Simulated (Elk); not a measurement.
# Energy-loss spectra of TiS2 at finite momentum

What would EELS show for TiS2 at finite q? The cell comes from an older database entry, whose edges can differ from later determinations, mostly by under a per cent.

Method: DFT, PBE, all-electron APW+lo, Dirac cores, scalar-relativistic bands, RPA, finite momentum transfer, in Elk 11.2.3 (patched build).

The database entry behind the starting cell is an old determination (1949), so it need not match the best structure at ambient conditions.

## (1) Starting point

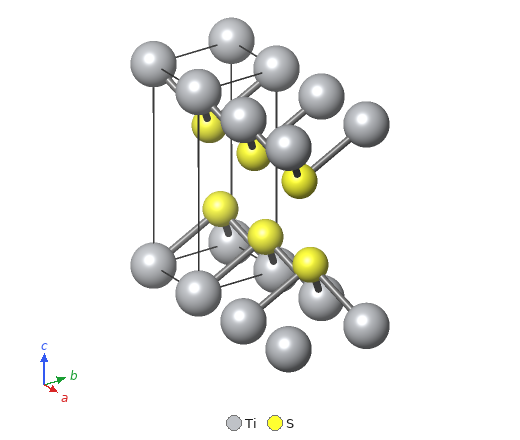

Start, viewed slightly off an axis; titanium light grey, sulfur yellow. 3×1×1 cells are drawn. Bonds to atoms that aren't drawn are left out. Some periodic images of atoms are drawn too.

As a file:

```cif
data_structure
_symmetry_space_group_name_H-M 'P-3m1'
_symmetry_Int_Tables_number 164
_cell_length_a 3.4120
_cell_length_b 3.4120
_cell_length_c 5.6950
_cell_angle_alpha 90.000
_cell_angle_beta 90.000
_cell_angle_gamma 120.000
_cell_volume 57.42
loop_
_atom_site_label
_atom_site_type_symbol
_atom_site_symmetry_multiplicity
_atom_site_Wyckoff_symbol
_atom_site_fract_x
_atom_site_fract_y
_atom_site_fract_z
_atom_site_occupancy
Ti1 Ti 1 a 0.00000 0.00000 0.00000 1
S1 S 2 d 0.66667 0.33333 0.75000 1
```

## (2) Ground state

First the ground state: is it a metal or has it a gap?

This step: DFT, PBE, all-electron APW+lo, Dirac cores, scalar-relativistic bands, ground state (Elk 11.2.3 (patched build)).

File elk.in:

```
tasks
  0
  120

xctype
  20

nempty
  14

lorbcnd
  .true.

rgkmax
  7.0

swidth
  0.0018375

maxscl
  100

epsengy
  1e-05

sppath
  './'

avec
  6.447745537210 0.000000000000 0.000000000000
  -3.223872768605 5.583911432361 0.000000000000
  0.000000000000 0.000000000000 10.761990279744

atoms
  2
  'Ti.in'
  1
  0.000000000000 0.000000000000 0.000000000000   0.000 0.000 0.000
  'S.in'
  2
  0.666666666667 0.333333333333 0.750000000000   0.000 0.000 0.000
  0.333333333333 0.666666666667 0.250000000000   0.000 0.000 0.000

ngridk
  11 11 6
```

Run with:

```console
$ OMP_NUM_THREADS=4 elk
```

Numbers of over 12 decimals in the logs are rounded to 6 here.

The log of the run:

```text
┌─────────────────────────┐
│ Elk code version 11.2.3 │
└─────────────────────────┘

All units are atomic (Hartree, Bohr, etc.)

┌─────────────────────────────────────────────────┐
│ Ground-state run starting from atomic densities │
└─────────────────────────────────────────────────┘

Lattice vectors :
   6.447745537       0.000000000       0.000000000
  -3.223872769       5.583911432       0.000000000
   0.000000000       0.000000000       10.76199028

Reciprocal lattice vectors :
  0.9744778653      0.5626150579      -0.000000000
[...]
valence                     :    24.00000000
 interstitial                :    4.790904437
 muffin-tins (core leakage)
  species : 1 (Ti)
[...]
species : 2 (S)
   atom 1                    :    14.46559975     (  0.8435946191E-04)
   atom 2                    :    14.46559975     (  0.8435946191E-04)
 total in muffin-tins        :    49.20909556
 total calculated charge     :    53.99904096
 total charge                :    54.00000000
 error                       :   0.9590428227E-03

┌──────────────────────────────┐
│ Self-consistent loop stopped │
└──────────────────────────────┘

Wrote STATE.OUT
[key lines of the parts left out:]
total energy                :     -1652.3506314671
```

Elapsed: 22 s, on 4 threads of Arm Neoverse V1, shared host; peak memory 0.13 GiB; 82 s of CPU time.

Numbers from this step:

```
total energy           : -1652 Ha
Fermi energy           : 5.220 eV
DOS at the Fermi level : 0.4934 states/eV/cell
```

There are states at the Fermi level within the smearing, so the occupations stay smeared.

## (3) Loss at finite momentum

The inverse dielectric function at finite momentum is what electrons and inelastic X-rays measure.

This step: DFT, PBE, all-electron APW+lo, Dirac cores, scalar-relativistic bands, RPA, finite momentum transfer (Elk 11.2.3 (patched build)).

elk.in, as its differences from that of step 2:

```diff
@@ -1,4 +1,12 @@
 tasks
-  0
-  120
+  320
+
+fxctype
+  1
+
+gmaxrf
+  2.2
+
+vecql
+  0.272727272727 0.000000000000 0.000000000000
 
@@ -17,9 +25,7 @@
 swidth
-  0.0018375
+  0.0036749
 
-maxscl
-  100
-
-epsengy
-  1e-05
+wplot
+  400 100 0
+  0.0 1.10248
```

Run with:

```console
$ OMP_NUM_THREADS=4 elk
```

The log of the run:

```text
┌─────────────────────────────────┐
│ Elk code version 11.2.3 started │
└─────────────────────────────────┘

Info(readinput): the functional depends on the density's gradient
 muffin-tin radial points multiplied by    2.00000
 (not where nrmtscf is given)

┌────────────────────┐
│ Current task : 320 │
└────────────────────┘
Info(checkmt): changed muffin-tin radius of species 1 (Ti) from   2.4000 to   2.3703
Info(checkmt): changed muffin-tin radius of species 2 (S) from   2.2000 to   2.1728

Info(tddftlr):
 Dielectric tensor written to EPSILON_TDDFT.OUT
 Inverse written to EPSINV_TDDFT.OUT
 q-vector (lattice coordinates) :
  0.2727272727       0.000000000       0.000000000
 q-vector length :   0.3068809406

┌──────────────────┐
│ Elk code stopped │
└──────────────────┘
```

It took 5.6 min on 4 threads; peak memory 0.15 GiB; 22 min of CPU time.

This step gave:

- centre of weight of the strongest loss peak in the window: 22.62 eV

The loss function −Im 1/ε(q,E), q = 0.58 Å⁻¹ has structure finer than the step of the table below, so its rows give means over 2 eV, whole bins alone (the curve runs from 0.075 to 29.9 eV). Peaks (eV: height): 8.0: 0.626, 23.2: 2.15.

|q| = 0.58 Å⁻¹. The momentum lies along (0.87, 0.50, 0.00); sum at mesh points, not converged in k. The loss function −Im 1/ε(q,E), q = 0.58 Å⁻¹ by energy loss; means over each step:

```
energy loss (eV)  loss function −Im 1/ε(q,E), q = 0.58 Å⁻¹
               2                                    0.0314
               4                                    0.0927
               6                                     0.188
               8                                     0.381
              10                                     0.224
              12                                     0.323
              14                                     0.460
              16                                     0.777
              18                                      1.08
              20                                      1.36
              22                                      1.75
              24                                      1.83
              26                                      1.08
              28                                     0.602
```

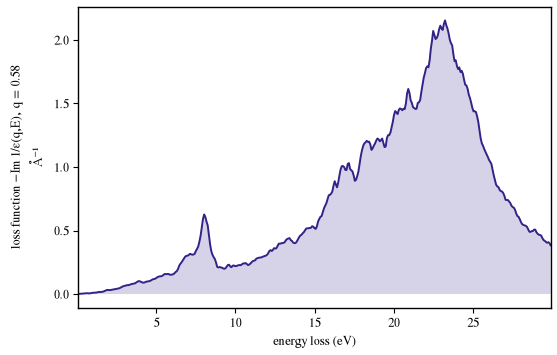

Loss function −Im 1/ε(q,E), q = 0.58 Å⁻¹, plotted against energy loss.

## (4) Results

| Quantity | Value |
| --- | --- |
| centre of weight of the strongest loss peak in the window (loss at finite momentum, q = 0.58 per Å) | 22.6 eV |

At q = 0.58 Å⁻¹ the loss function has distinct maxima near 8.0 eV, 17.1 eV, 20.9 eV and 23.2 eV. Heights and fine structure depend on the k-mesh and the broadening typed. The window ends at 30 eV, and stronger loss can lie above it. 

[Machine, clock and banner lines and Python warnings are left out of the logs.]

[Logs are printed without paths, hosts, clocks, repeated set-up lines and the standing remarks that a program may print on its own settings, such as how far it seeks lower states.]

[Hosts, paths, dates, database ids (printed as entryN), source tags and the programs' standing remarks are cut or masked in the printed files.]
